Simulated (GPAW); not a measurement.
# Co (P-1) in GPAW: further runs, part 2 of 2

GPAW 26.7.0. Earlier steps stand in the parts before.

### 3 Hyperfine couplings, AM05, collinear spin, ferromagnetic start (cell sheared at random, sigma 0.01, atoms nudged by 0.01 Å)

File run.py:

```python
import numpy as np
from ase.dft.bandgap import bandgap
from ase.io import read, write
from ase.units import Bohr, GPa
from gpaw import GPAW, PW, setup_paths
from gpaw.elf import elf_from_dft_calculation
from gpaw.hyperfine import hyperfine_parameters

setup_paths.insert(0, '.')

atoms = read('POSCAR')
atoms.set_initial_magnetic_moments([2.0])

calc = GPAW(mode=PW(600),
            xc='AM05',
            kpts={'size': (13, 13, 13), 'gamma': True},
            occupations={'name': 'fermi-dirac', 'width': 0.025},
            nbands=13,
            convergence={'density': 1e-05, 'energy': 1e-05},
            maxiter=50,
            txt='gpaw.txt')
atoms.calc = calc
energy = atoms.get_potential_energy()
forces = atoms.get_forces()
stress = atoms.get_stress()
calc.write('gs.gpw')
write('result.traj', atoms)
print(f'Energy: {energy:.6f} eV')
print('Forces (eV/A):')
print(forces.round(4))
print('Stress (GPa):', (stress / GPa).round(3))
print('Moments:', calc.get_magnetic_moments().round(3))
print('Fermi level:', round(calc.get_fermi_level(), 4), 'eV')
print(f'Gap: {bandgap(calc)[0]:.4f} eV, direct: {bandgap(calc, direct=True)[0]:.4f} eV')

mu_N = 3.15245125e-8  # eV/T
for core in (True, False):
    A = hyperfine_parameters(calc, exclude_core=not core)
    for a, A_vv in zip(atoms, A):
        iso = np.trace(A_vv) / 3
        dip = np.linalg.eigvalsh(A_vv - iso * np.eye(3))
        print('with core' if core else 'valence', a.symbol, f'contact field {iso / (2 * mu_N):.3f} T, dipolar',
              *(dip / (2 * mu_N)).round(3), 'T')

# fields on the real-space grid
write('density.cube', atoms, data=calc.get_pseudo_density() * Bohr**3)
write('potential.cube', atoms, data=calc.get_electrostatic_potential())
write('spin.cube', atoms, data=(calc.get_pseudo_density(spin=0) - calc.get_pseudo_density(spin=1)) * Bohr**3)
write('elf.cube', atoms, data=elf_from_dft_calculation(calc).data)
```

File POSCAR:

```
Co
1.0
   -1.4145745000      1.3929095500      1.3921574700
    1.4429802800     -1.3751271500      1.4027808400
    1.4112696000      1.3718222500     -1.3743750600
Co
1
Direct
    0.0000000000      0.0000000000      0.0000000000
```

Potentials or basis: PAW data sets generated in the run's folder for this functional, pw.

Started as:

```sh
> gpaw-setup -f AM05 Co
> OMP_NUM_THREADS=1 python run.py
```

gpaw.txt:

```text
__  _  _
 | _ |_)|_||  |
 |__||  | ||/\| - 26.7.0

Input parameters:
  mode=PW(ecut=600.0),
  convergence={'density': 1e-05, 'energy': 1e-05},
  kpts=MonkhorstPack(size=(13, 13, 13), gamma=True),
  maxiter=50,
  nbands=13,
  occupations=Occupations(name='fermi-dirac', width=0.025),
  xc=XC(name='AM05')

Diagonalizing LCAO Hamiltonian
Converting LCAO to pw mode

       Co

Atoms  # Å, Bohr magnetons
|   | symbol |        x |        y |        z |    initial magnetic moments |
|---|--------|----------|----------|----------|-----------------------------|
| 0 |     Co | 0.000000 | 0.000000 | 0.000000 | ( 0.0000,  0.0000,  2.0000) |

Unit cell  # Å
| periodic |         x |         y |         z |  lengths |     angles |
|----------|-----------|-----------|-----------|----------|------------|
|      yes | -1.414575 |  1.392910 |  1.392157 | 2.424731 | 107.690055 |
|      yes |  1.442980 | -1.375127 |  1.402781 | 2.437409 | 110.084899 |
|      yes |  1.411270 |  1.371822 | -1.374375 | 2.400518 | 109.818316 |

Number of symmetries: 2
Symmetry operations  # r_c * U_cc + t_c -> r_c
|   | kind |            matrix            |
|---|------|------------------------------|
| 0 |  E   |  1, 0, 0,  0, 1, 0,  0, 0, 1 |
| 1 |  i   | -1, 0, 0,  0,-1, 0,  0, 0,-1 |

BZ-sampling:
  Number of BZ points: 2197
  Number of IBZ points: 1099

  Monkhorst-Pack size: [13, 13, 13]
  Monkhorst-Pack shift: [0, 0, 0]

K-points  # in reciprocal-cell coordinates
|      |                                coordinates |     weight |
|------|--------------------------------------------|------------|
|    0 | (  0.00000000,   0.00000000,   0.00000000) | 0.00045517 |
|    1 | (  0.00000000,   0.00000000,   0.07692308) | 0.00091033 |
|    2 | (  0.00000000,   0.00000000,   0.15384615) | 0.00091033 |
|    3 | (  0.00000000,   0.00000000,   0.23076923) | 0.00091033 |
|    4 | (  0.00000000,   0.00000000,   0.30769231) | 0.00091033 |
|    5 | (  0.00000000,   0.00000000,   0.38461538) | 0.00091033 |
|    6 | (  0.00000000,   0.00000000,   0.46153846) | 0.00091033 |
|    7 | (  0.00000000,   0.07692308,  -0.46153846) | 0.00091033 |
|    8 | (  0.00000000,   0.07692308,  -0.38461538) | 0.00091033 |
|    9 | (  0.00000000,   0.07692308,  -0.30769231) | 0.00091033 |
|  ... |                                            |            |
| 1098 | (  0.46153846,   0.46153846,   0.46153846) | 0.00091033 |

Plane wave coefficients: 385
Cutoff: 600.0 eV

Spin-components: 2 (collinear spins)
Bands:           13
Projectors:      6
Spin-degeneracy: 1
Datatype:        complex128

Parallelization:
  kpt:    1
  domain: 1
  band:   1

Density:
  Valence electrons: 9.0
  Components: 2
  Grid points: [14 14 14]
  Charge: 0.0  # |e|

Potential:
  Grid points: [14 14 14]

species:
  Co:
    name:    Cobalt
    Z:       27.0
    valence: 9
    core:    18
    charge:  0.0  # [|e|]
    compensation charges:
      type: gauss
      rc: 0.32  # [Å]
      lmax: 2
    cutoffs:
      filter: 1.87  # [Å]
      core: 2.55  # [Å]
    projectors
    | kind |    occ | energy [eV] | rcut [Å] |
    |------|--------|-------------|----------|
    |   4s |  2.000 |      -5.426 |    1.005 |
    |   4p |  0.000 |      -1.215 |    1.058 |
    |   3d |  7.000 |      -8.233 |    1.005 |
    |    s |        |      21.785 |    1.005 |
    |    p |        |      25.997 |    1.058 |
    |    d |        |      18.978 |    1.005 |

    Using partial waves for Co as LCAO basis

Reference energy: -37842.459256  # eV

eigensolver:
  PPCG
  Converge bands: occupied
  niter=2

density mixing:
  MSR1-Mixer
  Pratt-step length: 0.05
  Maximum mixing coefficient: 0.75
  Old densities: 10
  SVD Regularization: 0.005
  Good broyden scale: 1.0
  Trust region scale: 1.0
  Backstep threshold: 4.0
  History deletion threshold: 6.0
  Fourier metric: weight=20.0, sigma=0.015

occupation numbers:
  Fermi-Dirac:
    width: 0.0250  # eV

poisson solver:
  ecut: 4800.0  # eV

xc functional:
  name: AM05 with 2 nearest neighbor stencil

convergence criteria:
- Maximum integral of absolute [dens]ity change: 1e-05 electrons / valence electron
- Maximum [total energy] change in last 3 cyles: 1e-05 eV / valence electron
- Maximum integral of absolute [eigenst]ate change: 4e-08 eV^2 / valence electron
maximum number of iterations: 50

SCF iterations
|iter     | |      energy | eigst |  dens |  magmom |
|---------|-|-------------|-------|-------|---------|
|iter:   1| |   -8.586448 | +0.15 |       |  +2.0030|
|iter:   2| |   -8.582086 | -2.20 | -1.19 |  +1.9914|
|iter:   3| |   -8.601136 | -2.72 | -1.24 |  +1.8936|
|iter:   4| |   -8.618007 | -3.80 | -1.51 |  +1.8329|
|iter:   5| |   -8.631692 | -3.49 | -1.67 |  +1.7318|
|iter:   6| |   -8.632466 | -4.58 | -2.26 |  +1.7053|
|iter:   7| |   -8.632527 | -5.34 | -2.76 |  +1.7025|
|iter:   8| |   -8.632529c| -7.16 | -3.23 |  +1.7052|
|iter:   9| |   -8.632530c| -7.46c| -3.67 |  +1.7068|
|iter:  10| |   -8.632530c| -8.35c| -4.59 |  +1.7070|
|iter:  11| |   -8.632530c| -8.87c| -5.12c|  +1.7070|

Converged in 11 steps
Energy contributions relative to reference atoms: (reference = -37842.459256)

Energy contributions:
  Kinetic:           7.756185
  Coulomb:          -6.205545
  Zero:             -0.050615
  External:          0.000000
  Xc:              -10.130789
  Entropy:          -0.003532
  Spinorbit:         0.000000
  ----------------------------
  Free energy:      -8.634297
  Extrapolated:     -8.632530

dipole moment: (-3.898105, -3.762533, -3.846357)  # |e|*Ang

Total magnetic moment: (0.000000, 0.000000, 1.707002)

Local magnetic moments
|        x |        y |        z |
|----------|----------|----------|
| 0.000000 | 0.000000 | 1.754102 |  # Co   0

Fermi level: 10.578
Eigenvalues  # (at kpt = [0.000, 0.000, 0.000])
| band index |      eig [eV] | occ [0-1] |      eig [eV] | occ [0-1] |
|------------|---------------|-----------|---------------|-----------|
|          0 |         1.204 |     1.000 |         1.344 |     1.000 |
|          1 |         7.421 |     1.000 |         9.009 |     1.000 |
|          2 |         7.525 |     1.000 |         9.133 |     1.000 |
|          3 |         7.685 |     1.000 |         9.328 |     1.000 |
|          4 |         8.701 |     1.000 |        10.718 |     0.004 |
|          5 |         8.783 |     1.000 |        10.897 |     0.000 |
|          6 |        35.315 |     0.000 |        35.223 |     0.000 |
|          7 |        36.027 |     0.000 |        35.933 |     0.000 |
|          8 |        36.323 |     0.000 |        36.239 |     0.000 |
|          9 |        40.189 |     0.000 |        40.448 |     0.000 |
|         10 |        40.222 |     0.000 |        40.926 |     0.000 |
|         11 |        40.252 |     0.000 |        41.836 |     0.000 |
|         12 |        40.723 |     0.000 |        42.569 |     0.000 |

No gap
No difference between direct/indirect transitions

Forces  # eV/Ang
|       x |       y |       z |
|---------|---------|---------|
| 0.00000 | 0.00000 | 0.00000 |  # Co   0

Stress tensor  # eV/Ang^3
|         x |         y |        z |
|-----------|-----------|----------|
|  0.053528 | -0.002267 | 0.018159 |
| -0.002267 |  0.067744 | 0.011603 |
|  0.018159 |  0.011603 | 0.063943 |

# Writing to gs.gpw (mode='')
```

stdout:

```text
Energy: -8.632530 eV
Forces (eV/A):
[[0. 0. 0.]]
Stress (GPa): [ 8.576 10.854 10.245  1.859  2.909 -0.363]
Moments: [1.754]
Fermi level: 10.5778 eV
Gap: 0.0000 eV, direct: 0.0000 eV
with core Co contact field -22.090 T, dipolar -0.681 -0.074 0.754 T
valence Co contact field 2.153 T, dipolar -0.681 -0.074 0.754 T
```

It took 3 min on 1 thread of Arm Neoverse V2, shared host; peak memory 0.4 GiB.

What came out:

```yaml
Free_energy: -8.6343 eV
Pressure: -9.9 GPa
Band_gap_on_the_k_mesh: none (metal or under the smearing width)
Net_moment: 1.71 μB per cell
Site_moments: Co +1.75 μB
```

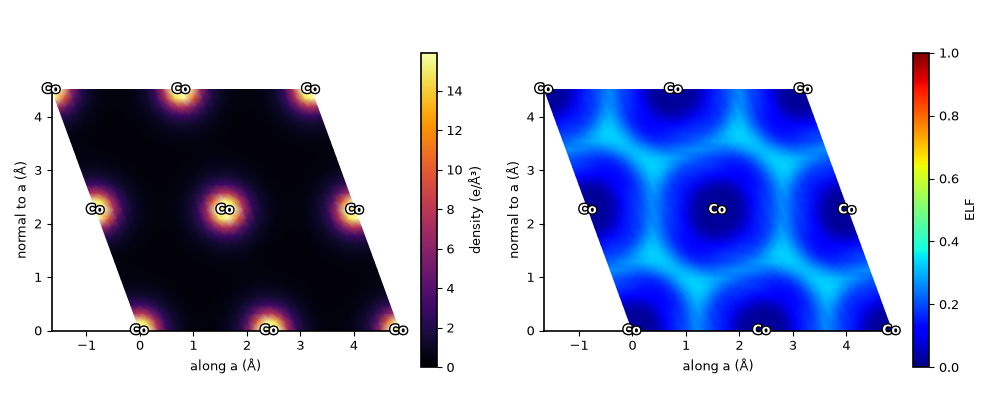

Density (left) and ELF (right) in the ac plane at y = 0.000 (fractional), which holds Co. Only atoms in the plane are labelled; the density scale stops at 15.92 e/Å³. Both are smooth PAW fields of the valence electrons: close to the nuclei they are not physical.

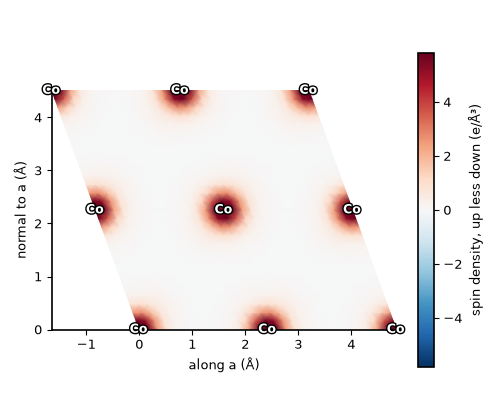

Spin density in the ac plane at y = 0.000 (fractional), which holds Co.

Caveat: the dipolar part lacks the spin inside other atoms' spheres.
